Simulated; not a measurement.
**Mo: single-point calculation**

Mo (slab, 12 atoms in the cell), computed with DFT PBE+D3(BJ), scalar-relativistic, plane waves, PAW, no spin polarisation.

The structure derives from an entry of the Crystallography Open Database. It belongs to a series of runs on one base structure; here: the slab at its places in the relaxed adsorbed structure. Figures and captions count atoms from 1; the log counts them from 0 in places.

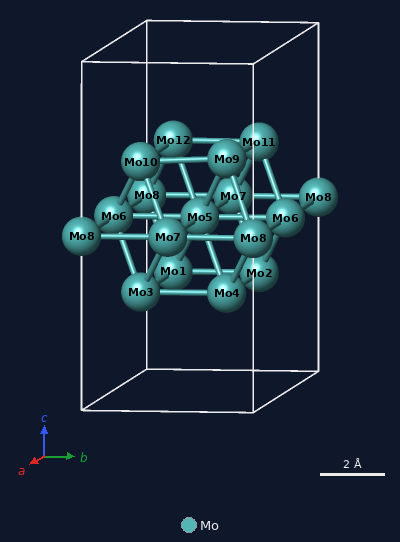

**Figure 1.** The structure (ball-and-stick view of the cell of the calculation, with the vacuum cut short, seen slightly off an axis; atoms are numbered from 1 in the order of the input). An atom can appear more than once, as a periodic image.

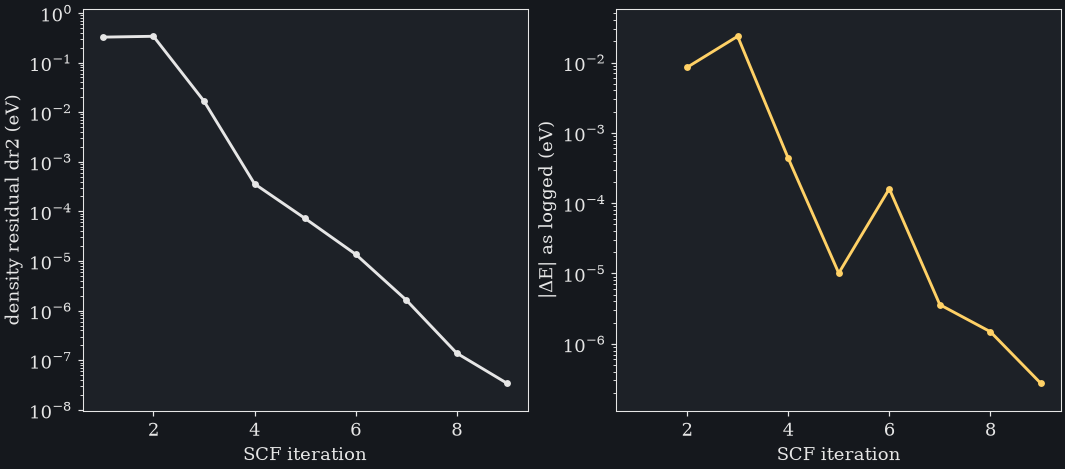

**Figure 2.** Convergence of the self-consistent field: density residual dr2 and size of the energy change against the SCF iteration. The residual falls almost steadily, with no more than small rises.

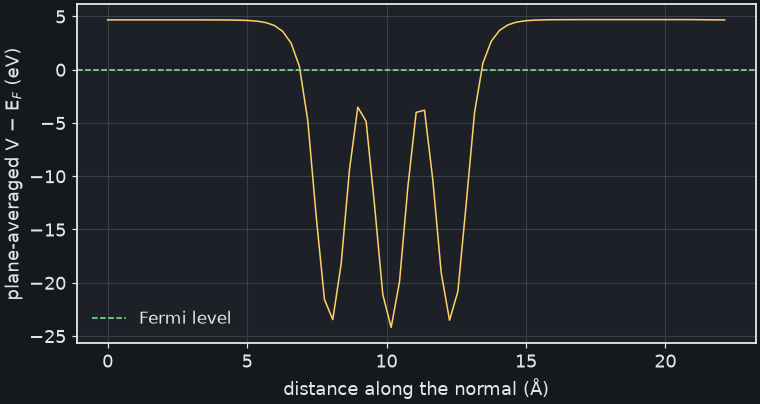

**Figure 3.** Plane average of the electrostatic potential energy of an electron across the cell, from the Fermi level. The vacuum level lies 4.70 eV above the Fermi level on the upper side and 4.67 eV on the lower.

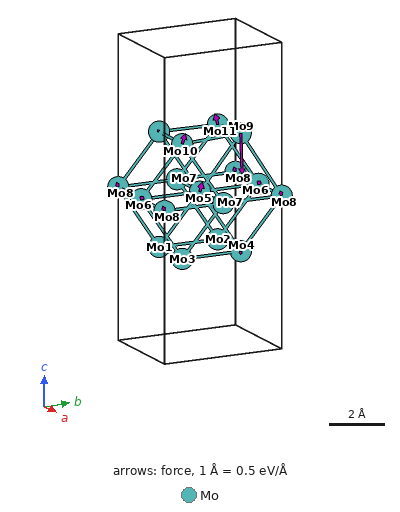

**Figure 4.** Forces on the atoms as pink arrows (ball-and-stick view of the cell of the calculation, with the vacuum cut short, seen slightly off an axis; atoms are numbered from 1 in the order of the input); the smallest are left out. The largest act on Mo9 (0.77 eV/Å). The geometry is not a stationary point of this energy.

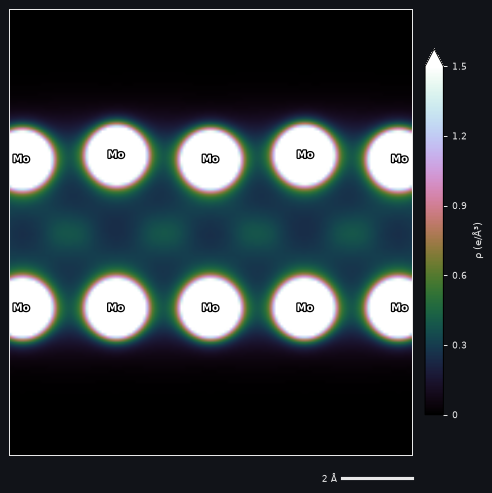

**Figure 5.** Valence pseudo-density on the (100) plane of the calculation cell, a cut from vacuum to vacuum. The section cuts through Mo sites. Mo–Mo (2.71 Å): ρ is about 0.39 e/Å³ halfway. Mo–Mo (2.71 Å): the density is about 0.39 e/Å³ at the midpoint. The density dies away to nearly zero in the vacuum. In a PAW calculation such maps are meaningful between the atoms, not at the nuclei.

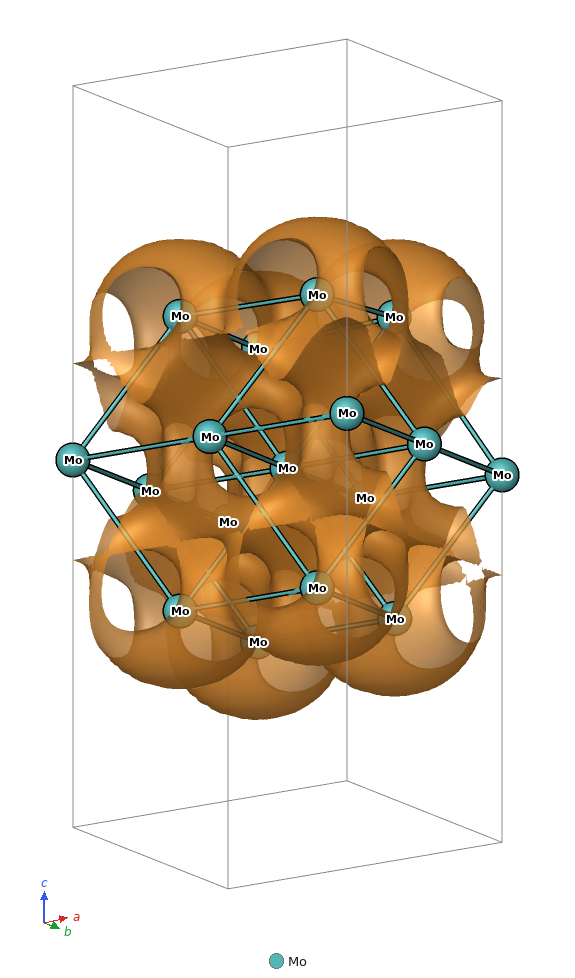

**Figure 6.** Isosurface of the valence electron density at 0.3 e/Å³ (orange), seen at an oblique angle. Sticks mark near contacts. At this value the density is joined into sheets; it holds about 90 % of the electrons treated as valence (semicore included). On the grid the lowest density along these lines, outside the cores, is 0.45 e/Å³ (Mo–Mo, 2.63 Å), 0.41 e/Å³ (Mo–Mo, 2.69 Å) and 0.38 e/Å³ (Mo–Mo, 2.74 Å).

The input and output of the run follow.

Input:
```yaml
crystal:
  lattice:
    - [5.4216946106, 0.0, 0.0]
    - [-1.8072315369, 5.1116226996, 0.0]
    - [0.0, 0.0, 22.4267951124]
  atoms:
    - { symbol: Mo, position: [0.25, 0.25, 0.3567161496] }
    - { symbol: Mo, position: [0.25, 0.75, 0.3567161496] }
    - { symbol: Mo, position: [0.75, 0.25, 0.3567161496] }
    - { symbol: Mo, position: [0.75, 0.75, 0.3567161496] }
    - { symbol: Mo, position: [0.4991353803, 0.4990991694, 0.4517934466] }
    - { symbol: Mo, position: [0.5017604333, -0.0016276869, 0.4522136397] }
    - { symbol: Mo, position: [-0.0014078357, 0.5018595283, 0.4524931319] }
    - { symbol: Mo, position: [0.0001897148, 1.67243e-05, 0.452255966] }
    - { symbol: Mo, position: [0.7471394122, 0.7504506133, 0.5523145657] }
    - { symbol: Mo, position: [0.7501188242, 0.2498431899, 0.5468149727] }
    - { symbol: Mo, position: [0.2522642137, 0.7503630372, 0.5468648103] }
    - { symbol: Mo, position: [0.2502713499, 0.2498319024, 0.5478328114] }
basis:
  ecutwfc: 420
kpoints:
  mp_grid: { grid: [4, 4, 1] }
hamiltonian:
  xc: pbe
  dispersion: d3bj
scf:
  occupations: { method: gaussian, width: 0.1 }
output:
  forces: true
  eigenvalues: true
  write_density: true
  volumetric_format: npy
efield:
  axis: 3
  dipole_correction: true
  ramp_width: 0.04
```

Run as:
```bash
dft run input.yaml --threads 4 --pin off --max-ram 10240MiB --backend cpu --events-out ev --progress --plain --runs-dir out
```

Output:
```
Engine: dft, x86_64-unknown-linux-gnu
Pseudopotentials: kind: paw
Pseudopotential: Mo, paw, valence charge 14, recommended cutoff 420 eV (normal), Mo.paw
Functional definition: PBE
  parameter kappa = 0.804
  parameter beta = 0.06672455060314922
  exchange = pbe_x(kappa = kappa, mu = beta*pi^2/3)
  correlation = pbe_c(beta = beta)
Crystal: 12 atoms, lattice volume = 621.529 Å³
Basis set: ecut = 420 eV, 12103 PW (Γ), exchange–correlation on 80×80×300 points (8 copies of the dense FFT grid, shifted against one another)
Bands: 101, of which v1, the nominal top of the filled ones, is band 84 counted from 1 (83 counted from 0)
Symmetry: 1 space group operations
Space group: P1 (ITA 1), of the structure as read, at distance tolerance 8.5e-5 Å
k-points: 10 of 16 (time reversal used)
Non-local potential: Mo, projectors of the file, l = 0: 3, l = 1: 2, l = 2: 2, l = 3: 1
PAW form: soft (Blöchl's): semilocal exchange-correlation on the pseudo side does not see the compensation charge
PAW one-centre angular grid: Mo, 590 points (default); XC on 64 Gauss nodes
Initial density: superposition of atomic densities (neutral atoms: chi_scale 0, normalization atom), corrected by the library's trained network
Initial wavefunctions: pseudopotential atomic-orbital guess
Functional: x = pbe(κ = 0.804, μ = 0.2195149727645171), c = pbe(β = 0.06672455060314922)
SCF iter   1: F=—  HF=-59467.975077 eV  |F-HF|=—  |Δ(HF+E_count)|=         —  Δρ=4.73e-3  dr2=3.25e-1  ethr=1.77e-3  p=-0.001 e·Å  D=-3.49e-4 V/Å  ΔV_dip=0.01 eV  dr2_dipole=5.94e-4  V_vac-E_F(+/−)=4.83/4.82 eV  ⟨swp⟩=8.5  Hψ=4984  notcnv=0
efield: sawtooth ramp at fractional position 0.9345 (placed from the atoms, in the widest stretch of the axis that holds none; the zero of the levels goes with the place), width 0.0400; the density the first Hamiltonian is built on has a dipole p = -0.001 e·Å; the dipole correction subtracts the counter field D = -3.49e-4 V/Å, which shifts the + side's vacuum level by +0.01 eV against the − side's; the planar-averaged density in the ramp window peaks in size at 9.9e-6 e/Å³
preconditioner: auto → LDOS  [metal: Δε(μ)=0.053 eV  Ē_g=3.759 eV  σ=0.100 eV  W_gap=0.29  n_scr=102 (ndim 8)  ℏωp=12.6 eV  f_vac=0.620  D(μ)=10.16/eV (n_scr^D=62)  β→1.0]
SCF iter   2: F=—  HF=-59467.983608 eV  |F-HF|=—  |Δ(HF+E_count)|=   8.53e-3  Δρ=3.43e-3  dr2=3.38e-1  ethr=1.94e-4  p=-0.005 e·Å  D=-1.59e-3 V/Å  ΔV_dip=0.04 eV  dr2_dipole=1.12e-4  V_vac-E_F(+/−)=4.67/4.64 eV  ⟨swp⟩=2.0  Hψ=1569  notcnv=0  defer=51
SCF iter   3: F=—  HF=-59467.959981 eV  |F-HF|=—  |Δ(HF+E_count)|=   2.36e-2  Δρ=7.76e-4  dr2=1.67e-2  ethr=1.94e-4  p=-0.004 e·Å  D=-1.15e-3 V/Å  ΔV_dip=0.03 eV  dr2_dipole=1.35e-6  V_vac-E_F(+/−)=4.71/4.69 eV  ⟨swp⟩=2.0  Hψ=1279  notcnv=0  defer=51
SCF iter   4: F=—  HF=-59467.959545 eV  |F-HF|=—  |Δ(HF+E_count)|=   4.36e-4  Δρ=2.00e-4  dr2=3.59e-4  ethr=9.96e-6  p=-0.004 e·Å  D=-1.13e-3 V/Å  ΔV_dip=0.03 eV  dr2_dipole=4.40e-7  V_vac-E_F(+/−)=4.70/4.68 eV  ⟨swp⟩=2.3  Hψ=1263  notcnv=0  defer=51
SCF iter   5: F=—  HF=-59467.959535 eV  |F-HF|=—  |Δ(HF+E_count)|=   1.01e-5  Δρ=8.40e-5  dr2=7.21e-5  ethr=2.14e-7  p=-0.004 e·Å  D=-1.15e-3 V/Å  ΔV_dip=0.03 eV  dr2_dipole=2.13e-7  V_vac-E_F(+/−)=4.70/4.67 eV  ⟨swp⟩=3.0  Hψ=1608  notcnv=0  defer=51
SCF iter   6: F=—  HF=-59467.959695 eV  |F-HF|=—  |Δ(HF+E_count)|=   1.60e-4  Δρ=3.72e-5  dr2=1.37e-5  ethr=4.29e-8  p=-0.004 e·Å  D=-1.15e-3 V/Å  ΔV_dip=0.03 eV  dr2_dipole=1.08e-9  V_vac-E_F(+/−)=4.70/4.67 eV  ⟨swp⟩=2.0  Hψ=1358  notcnv=0  defer=6
SCF iter   7: F=—  HF=-59467.959698 eV  |F-HF|=—  |Δ(HF+E_count)|=   3.59e-6  Δρ=1.44e-5  dr2=1.64e-6  ethr=8.13e-9  p=-0.004 e·Å  D=-1.15e-3 V/Å  ΔV_dip=0.03 eV  dr2_dipole=1.23e-10  V_vac-E_F(+/−)=4.70/4.67 eV  ⟨swp⟩=2.1  Hψ=1284  notcnv=0  defer=6
SCF iter   8: F=—  HF=-59467.959700 eV  |F-HF|=—  |Δ(HF+E_count)|=   1.48e-6  Δρ=4.68e-6  dr2=1.39e-7  ethr=9.77e-10  p=-0.004 e·Å  D=-1.15e-3 V/Å  ΔV_dip=0.03 eV  dr2_dipole=6.89e-13  V_vac-E_F(+/−)=4.70/4.67 eV  ⟨swp⟩=2.3  Hψ=1337  notcnv=0  defer=6
SCF iter   9: F=-59467.959700 eV  HF=-59467.959700 eV  |F-HF|=1.23e-8  |Δ(HF+E_count)|=   2.72e-7  Δρ=1.72e-6  dr2=3.41e-8  ethr=5.95e-11  p=-0.004 e·Å  D=-1.15e-3 V/Å  ΔV_dip=0.03 eV  dr2_dipole=4.78e-11  V_vac-E_F(+/−)=4.70/4.67 eV  ⟨swp⟩=20.0  Hψ=5276  notcnv=0
SCF 1 converged in 9 iterations: F = -59467.959700 eV  dr2 = 3.41e-8
  greatest PAW one-centre occupation: 0.998 electrons in one spin orbital (limit 2), on the Mo atom at site 10 (counted from 0), in its partial waves of l = 0
SCF converged after 9 iterations
Free energy (F): -59467.959700 eV
Harris-Foulkes:  -59467.959700 eV  (|F-HF|=1.23e-8)
Internal energy: -59467.909614 eV  (E = F + TS)
E sigma→0 (E₀):  -59467.934657 eV
Entropy (-TS):   -0.050086 eV (-4.174 meV/atom)
Fermi energy:    3.172173 eV
Dipole field:    D = -0.001140 V/Å  (p = -0.003917 e·Å, saw-weighted, corrected)
Work function:   Φ+ = 4.6957 eV   Φ− = 4.6702 eV
Levels:          The Fermi level and band energies are counted from a zero that moves with the ramp; work functions are not
--- Per-component energies (eV) ---
  E_band       = -3637.342511
  E_kinetic    = 5285.121779
  E_local      = -188536.157255  (includes V_loc(G=0)·N_el)
  E_nonlocal   = 1723.692519
  E_hartree    = 91178.425237
  E_xc         = -2192.528911
  E_vxc        = -2735.281272  (∫ρ·V_xc dr)
  E_paw        = -38418.016385  (= ΣΔE_a)
  E_vpaw       = -1731.549711  (= ΣTr[D̂ρ^β])
  E_aug_tail   = 0.000531  (compensation charges beyond the density's cutoff)
  E_efield     = 0.000002  (sawtooth field / dipole correction)
  E_vefield    = -0.008853  (∫n·V_field dr)
  E_ewald      = 71497.295636
  E_disp       = -5.742767  (pairwise vdW)
  E_smearing   = -0.050086  (= −TS)
  E_closure    = -0.000000  (closes the sum)
  Σ components = -59467.959700   (vs F -59467.959700, Δ=0.00e0)
--- Forces (eV/Å), atoms counted from 1 ---
  atom   1  Mo    -0.01827535    -0.01986986    -0.04358359
  atom   2  Mo    -0.01705747     0.00788861     0.04144988
  atom   3  Mo     0.02025071     0.01351050     0.04446437
  atom   4  Mo     0.01809584    -0.01049442    -0.07038975
  atom   5  Mo     0.04435798     0.04152733     0.19803986
  atom   6  Mo    -0.06747527     0.05717866     0.04535546
  atom   7  Mo     0.03927151    -0.04759369     0.00202712
  atom   8  Mo    -0.02087074    -0.02888426     0.10020489
  atom   9  Mo     0.13367896    -0.01675878    -0.75977091
  atom  10  Mo    -0.00527941     0.06554465     0.20506279
  atom  11  Mo    -0.11332836    -0.02312273     0.19939328
  atom  12  Mo    -0.01337024    -0.03892621     0.03773084
  max |Σ_I F_I| component: 1.58e-5 eV/Å
--- Band table (eV; the first three rows and the last of 10) ---
  k-point 0: bands = ["-58.1048", "-57.9170", "-57.9044", "-57.8374", "-57.7864", "-57.7365", "-57.6638", "-57.6391", "-57.6374", "-57.6287", "-57.5429", "-57.5145", "-32.8395", "-32.8175", "-32.8079", "-32.6390", "-32.6023", "-32.5724", "-32.3693", "-32.3117", "-32.3095", "-32.2967", "-32.2766", "-32.2274", "-31.9526", "-31.8373", "-31.8329", "-31.8141", "-31.8122", "-31.8042", "-31.7760", "-31.7738", "-31.7593", "-31.7261", "-31.7015", "-31.4614", "-31.4504", "-31.4161", "-31.4028", "-31.3650", "-31.3224", "-31.2667", "-31.2580", "-31.2208", "-31.1929", "-31.1825", "-31.1353", "-31.1245", "-3.3307", "-2.1262", "-1.9676", "-1.8297", "-1.8121", "-1.7547", "-1.7122", "-1.6050", "-1.5610", "-1.5500", "-0.8609", "-0.4932", "-0.4756", "-0.1363", "-0.0762", "-0.0466", "0.1158", "0.1497", "0.3385", "0.3500", "0.5876", "0.6007", "0.9366", "1.6494", "1.7873", "1.8904", "2.1651", "2.1713", "2.3400", "2.9274", "2.9390", "3.4256", "3.4526", "3.4549", "3.9630", "4.3596", "4.4258", "4.4856", "4.5133", "4.5804", "4.6948", "4.7018", "4.7756", "4.8353", "4.8893", "4.9172", "4.9717", "5.0896", "5.1861", "5.1919", "5.3088", "5.3900", "5.4261"]
  k-point 1: bands = ["-58.0778", "-57.9416", "-57.8996", "-57.8482", "-57.7664", "-57.7225", "-57.6715", "-57.6541", "-57.6236", "-57.6199", "-57.5572", "-57.5326", "-32.7798", "-32.7213", "-32.6893", "-32.5921", "-32.5457", "-32.5067", "-32.3493", "-32.3320", "-32.2868", "-32.2113", "-32.1817", "-32.1546", "-32.0637", "-31.9368", "-31.9139", "-31.8821", "-31.8156", "-31.7988", "-31.7776", "-31.7316", "-31.6921", "-31.6352", "-31.6087", "-31.5409", "-31.5402", "-31.4935", "-31.4471", "-31.3981", "-31.3785", "-31.3405", "-31.3083", "-31.2960", "-31.2453", "-31.1943", "-31.1860", "-31.1763", "-2.8440", "-1.6907", "-1.6686", "-1.5536", "-1.5023", "-1.3541", "-1.3358", "-1.2793", "-1.2476", "-1.1806", "-0.5056", "-0.3930", "-0.0269", "-0.0056", "0.1560", "0.2110", "0.2307", "0.2734", "0.3103", "0.3893", "0.7530", "0.9445", "1.0126", "1.2692", "1.4837", "1.5483", "1.5593", "2.0764", "2.4776", "2.5095", "2.6651", "2.7793", "2.8361", "3.2486", "3.2696", "3.4715", "3.7359", "3.7938", "3.8562", "4.3160", "4.3489", "4.3669", "4.4628", "4.6563", "4.7357", "4.7955", "4.8197", "4.8471", "4.9357", "4.9682", "5.0496", "5.1939", "5.2761"]
  k-point 2: bands = ["-58.0120", "-58.0099", "-57.8780", "-57.8711", "-57.7250", "-57.7101", "-57.6934", "-57.6809", "-57.5961", "-57.5876", "-57.5808", "-57.5726", "-32.6777", "-32.6740", "-32.5008", "-32.4965", "-32.4265", "-32.4210", "-32.3613", "-32.3578", "-32.3234", "-32.3156", "-32.0567", "-32.0391", "-32.0368", "-32.0088", "-31.8230", "-31.8220", "-31.8126", "-31.8017", "-31.7491", "-31.7263", "-31.7153", "-31.7013", "-31.6899", "-31.6855", "-31.5605", "-31.5427", "-31.4949", "-31.4924", "-31.4522", "-31.4403", "-31.4130", "-31.4044", "-31.2202", "-31.2124", "-31.1979", "-31.1916", "-1.8785", "-1.8652", "-1.1016", "-1.0821", "-0.8541", "-0.8485", "-0.7901", "-0.7773", "-0.7222", "-0.7070", "-0.3532", "-0.3522", "0.0300", "0.0333", "0.2513", "0.2615", "0.2770", "0.3326", "0.6410", "0.6590", "0.8011", "0.8132", "1.0242", "1.0476", "1.7646", "1.8155", "1.8473", "1.9118", "1.9171", "1.9581", "2.1045", "2.1889", "2.4946", "2.5173", "2.5425", "2.5714", "3.4461", "3.4746", "3.5567", "3.5998", "3.7094", "3.7191", "3.9911", "4.0414", "4.3120", "4.3683", "4.4927", "4.5107", "4.7174", "4.8132", "4.8384", "4.8886", "4.9517"]
  k-point 9: bands = ["-57.9751", "-57.9690", "-57.9189", "-57.9059", "-57.6890", "-57.6599", "-57.6569", "-57.6397", "-57.6386", "-57.6282", "-57.6273", "-57.6136", "-32.5067", "-32.4940", "-32.4620", "-32.4282", "-32.4002", "-32.3586", "-32.1853", "-32.1750", "-32.1323", "-32.1091", "-32.0489", "-32.0374", "-31.8592", "-31.8526", "-31.8272", "-31.8162", "-31.8110", "-31.8065", "-31.7801", "-31.7619", "-31.7520", "-31.7395", "-31.7329", "-31.7189", "-31.7160", "-31.7033", "-31.5904", "-31.5788", "-31.5432", "-31.4890", "-31.4805", "-31.4564", "-31.4544", "-31.4372", "-31.4011", "-31.3560", "-1.4157", "-1.4141", "-0.9257", "-0.8037", "-0.5562", "-0.5289", "-0.3488", "-0.3429", "-0.1600", "-0.1517", "0.1223", "0.1704", "0.1798", "0.2687", "0.4920", "0.5307", "0.5344", "0.5736", "0.8481", "0.8712", "1.1239", "1.2119", "1.6948", "1.7160", "1.8351", "1.8581", "1.9330", "1.9967", "2.0238", "2.1445", "2.3151", "2.3451", "2.3768", "2.3901", "2.4213", "2.4899", "2.5301", "2.6262", "2.8376", "2.9325", "3.5087", "3.5246", "3.5529", "3.6186", "3.7338", "3.8595", "3.8745", "3.9549", "4.1301", "4.1883", "4.2016", "4.2678", "4.3410"]
```

Key numbers:

- outcome: converged
- electrons treated: 168
- free energy: −59467.9597 eV
- work function, top face: 4.70 eV
- work function, bottom face: 4.67 eV
- Fermi energy: 3.172 eV
- gap on the k-point mesh: none (metallic)
- work function (upper face): 4.70 eV
- largest force (length of the vector): 0.772 eV/Å
- hardware: 4 threads of Intel Xeon @ 2.70GHz, 189 GiB of memory available, shared host
- wall time: 20 s (CPU time 73 s)
- peak memory: 1.5 GiB
